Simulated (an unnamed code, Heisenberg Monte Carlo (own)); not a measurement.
# Cr2CdS4: checking a spin model with pencil and paper

Given the computed couplings of Cr2CdS4, work out by hand what they imply, and check the program's own numbers.

Main program and level: unnamed code; PBEsol with U = 3.5 eV on Cr d; plane-wave spin-polarised DFT, collinear, default PAW files, exchange couplings from one run's states.

Experimental background.

For CdCr2S4, spinel (bulk crystal), “Experimental band structure of the nearly half-metallic CuCr2Se4: An optical and magneto-optical study” (2009, arxiv:0907.5087) quotes earlier work: ordering temperature (ferromagnetic Curie temperature) 85 K [Literature value quoted in the introduction].

In doubt: couplings from runs with rigid moments are approximate, which bears on exchange couplings and what follows from them.

## Step 1: Starting point

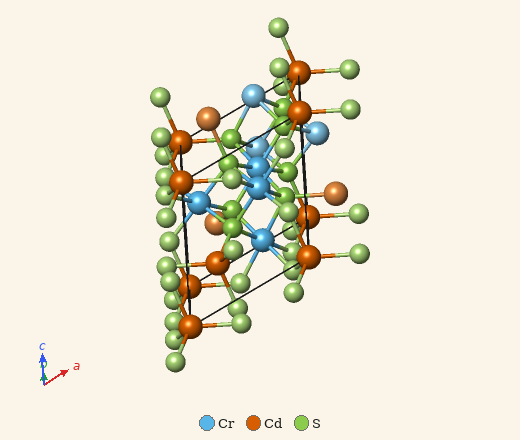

The starting structure, seen slightly off an axis (chromium blue, cadmium orange, sulfur green). Some periodic images of atoms are drawn too.

## Step 2: Given

The input, input.yaml:

```yaml
crystal:
  lattice:
    - [0.0, 5.1087, 5.1087]
    - [5.1087, 0.0, 5.1087]
    - [5.1087, 5.1087, 0.0]
  atoms:
    - { symbol: Cr, position: [0.625, 0.625, 0.625], spin: 2.9 }
    - { symbol: Cr, position: [0.125, 0.625, 0.625], spin: 2.9 }
    - { symbol: Cr, position: [0.625, 0.625, 0.125], spin: 2.9 }
    - { symbol: Cr, position: [0.625, 0.125, 0.625], spin: 2.9 }
    - { symbol: Cd, position: [0.0, 0.0, 0.0] }
    - { symbol: Cd, position: [0.25, 0.25, 0.25] }
    - { symbol: S, position: [0.3893, 0.3893, 0.3893] }
    - { symbol: S, position: [0.4179, 0.8607, 0.8607] }
    - { symbol: S, position: [0.3893, 0.3893, 0.8321] }
    - { symbol: S, position: [0.8607, 0.4179, 0.8607] }
    - { symbol: S, position: [0.8321, 0.3893, 0.3893] }
    - { symbol: S, position: [0.8607, 0.8607, 0.8607] }
    - { symbol: S, position: [0.3893, 0.8321, 0.3893] }
    - { symbol: S, position: [0.8607, 0.8607, 0.4179] }
magnetization:
  spin_polarized: true
kpoints:
  mp_grid: { grid: [6, 6, 6] }
  band_path:
    path:
      - [0.0, 0.0, 0.0]
      - [0.5, 0.0, 0.5]
      - [0.625, 0.25, 0.625]
      - [0.375, 0.375, 0.75]
      - [0.0, 0.0, 0.0]
      - [0.5, 0.5, 0.5]
      - [0.5, 0.25, 0.75]
    npoints: 11
hamiltonian:
  xc: pbesol
  hubbard:
    sites: [{ species: Cr, l: d, u_eff: 3.5, starting_ns: occupation_matrices }]
    projectors: ortho-atomic
scf:
  occupations: { method: fermi_dirac, width: 0.1 }
  lower_state_search: "off"
output:
  write_bands: true
  eigenstates:
    nscf_kmesh: { grid: [6, 6, 6] }
    top_band: c144
    exchange_couplings: { magnetic: [{ species: Cr }] }
checkpoint:
  read: ground.run
```

Launch:

```console
$ dft run input.yaml --threads 4 --pin off --max-ram 15360MiB --backend cpu --events-out ev --progress --plain --runs-dir out
```

Numbers of over 12 decimals in the logs are rounded to 6 here.

The log of the run:

```text
[...]
k-point 0 ↑: bands = [... 68 lower, 6.4202, 6.7187, 6.7187, 6.7187, 6.8990, 6.8990, 6.8990, 8.4508, ... 18 higher]
  k-point 1 ↑: bands = [... 68 lower, 6.5958, 6.6576, 6.6576, 6.6967, 6.9627, 6.9627, 6.9699, 8.0577, ... 18 higher]
  k-point 2 ↑: bands = [... 68 lower, 6.4824, 6.7802, 6.7802, 6.9212, 7.1123, 7.3206, 7.3206, 7.4292, ... 18 higher]
  k-point 15 ↓: bands = [... 68 lower, 11.5659, 11.5659, 11.7387, 11.7387, 11.9453, 11.9453, 12.0628, 12.0628, ... 18 higher]
Occupation matrices written to <dir>
[key lines of the parts left out:]
SCF converged after 12 iterations
Magnetization: 12.0003 μB (78.0002 up, 65.9998 down)
Free energy (F): -36845.685930 eV
Fermi energy:    8.963487 eV
```

It took 18 min on 4 threads of Arm Neoverse V2, shared host; peak memory 4.4 GiB; 72 min of CPU time.

This run about the ferromagnetic state, at constrained moments, gave the couplings below. The convention is E = −Σ J_ij e_i·e_j over ordered pairs of unit vectors, so every pair counts twice and J > 0 favours parallel moments. The Cr atoms that carry the moments see the same couplings, so one of them stands for all; s is +1 for neighbours whose moment is parallel in this state and −1 for opposed ones.

```tsv
distance (Å)	neighbours z	s	J (meV)
3.61	6	+1	8.07
6.26	12	+1	0.0156
7.22	6	+1	-0.588
7.22	6	+1	-0.393
```

Shells beyond 7.22 Å are left out: from this cut on the running sum stays, over the next shells, within 2.5 % of the sum out to 10.8 Å, so closeness to the program's value is partly built in; the exercise shows the formula.

## Step 3: Mean-field temperature

Replace the neighbours of one spin by their thermal mean, ⟨e_j⟩ = s_j m ẑ. Since each pair enters the energy twice, the spin feels E = −h e_z with h = 2 J₀ m and J₀ = Σ z s J. A classical unit vector in this field has m = L(h/k_BT), and the Langevin function starts as L(x) ≈ x/3. A solution with m ≠ 0 first appears where 2 J₀/(3 k_BT) = 1.

| distance (Å) | z × s × J | term (meV) | running J₀ (meV) | 2 J₀/3k_B (K) |
| --- | --- | --- | --- | --- |
| 3.61 | 6 × (+1) × (8.07) | 48.4 | 48.4 | 375 |
| 6.26 | 12 × (+1) × (0.0156) | 0.187 | 48.6 | 376 |
| 7.22 | 6 × (+1) × (-0.588) | -3.53 | 45.1 | 349 |
| 7.22 | 6 × (+1) × (-0.393) | -2.36 | 42.7 | 331 |

With k_B = 0.08617 meV/K: T = 2 × 42.72 / (3 × 0.08617) = 331 K. The program, summing all shells, gives 338 K.

## Step 4: Energies of other orders

The energy of a collinear order is −Σ z s J a spin, with the signs s of that order. Summed by program over every pair out to 10.8 Å, against the free energies of self-consistent runs at a smearing of 0.1 eV (meV a magnetic atom, above «ferro ++++»; q in fractions of the reciprocal vectors of the smallest cell):

| typed order | from the couplings | self-consistent | largest moment (μB) |
| --- | --- | --- | --- |
| ferri +++− | 49.5 | 47.8 | 2.92 |
| antiferro ++−− | 65.9 | 63.6 | 2.89 |

## Step 5: What came out

| Property | Result |
| --- | --- |
| J₀ from the table | 42.7 meV |
| mean-field temperature by hand | 331 K |
| mean-field temperature of the program | 338 K |

**Reading.** The table gives J₀ = 42.7 meV and a mean-field temperature of 331 K, 2.1 % from the program's value. Summed by distance, the neighbours at 3.61 Å support the order most, with 48.4 meV. The negative terms, 2 of 4, work against the order and lower J₀ by 5.89 meV together. The couplings miss the energies of the other orders by up to 4 %; leaving out the last 1 Å of pairs moves the sums by up to 0.0414 meV. Fluctuations lower the estimate: 164 K by Tyablikov, 178 K by Monte Carlo (own code), smoothed heat-capacity peak and 194 K by its susceptibility peak, against 338 K in mean field. Possible causes of the miss against experiment: the U used is a customary value (see the range over U).

To bear in mind: The temperatures are classical; the common factor (S+1)/S = 1.7 would raise each of them and widen every miss. On simple test lattices, Monte Carlo cells of this size put the heat-capacity peak about 5 % under the transition. In sibling runs with other settings (the kind of rotation, the Hubbard U, the functional and Hund's J; 7 of 7 at rigid moments) the mean-field temperature, where this order stays the lowest by its couplings, runs from 206 to 275 K; it is not, or not firmly, in 1 (U = 0). This exercise is set only for crystals whose listed pairs give the program's mean-field value within 4 %, so that agreement is no test of the method. Temperatures are for classical spins of fixed length. The cell is a database entry; whether it is the phase that this substance takes at low temperature was not checked, so the results belong to this structure alone. The program's own search for lower states was off in the run that this rests on.

Calculation against experiment:

| quantity | measured | mean field, by hand | Tyablikov | Monte Carlo (own code), smoothed heat-capacity peak | its susceptibility peak |
| --- | --- | --- | --- | --- | --- |
| ordering temperature (K) | 85 | 331 (+288.8 %) | 164 (+93.4 %) | 178 (+109.5 %) | 194 (+128.0 %) |

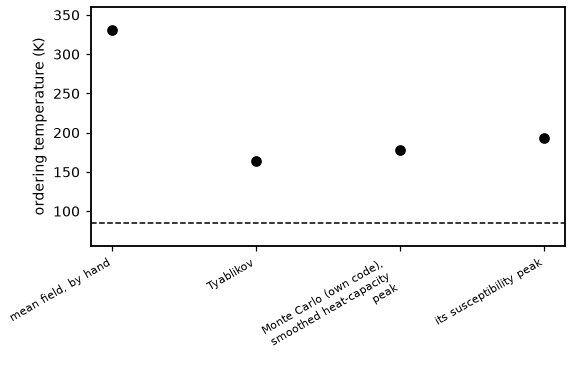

The ordering temperature by level; the dashed line is the measured value.

Measured values from arxiv:0907.5087 (2009).

How well it matches: For the ordering temperature, of the levels listed nearest comes Tyablikov (+93.4 %) and farthest mean field, by hand (+288.8 %). No cell relaxation is part of this session.

[Logs and program files are shortened in this print: banners, set-up blocks, solver, clock and traceback lines can be left out without a mark of their own.]

[Logs are printed without paths, hosts, clocks, repeated set-up lines and the standing remarks that a program may print on its own settings, such as how far it seeks lower states.]

[Hosts, paths, dates, database ids (printed as entryN), source tags and the programs' standing remarks are cut or masked in the printed files.]

[Where a cell is said to come from a database of computed structures, the database is the Materials Project.]
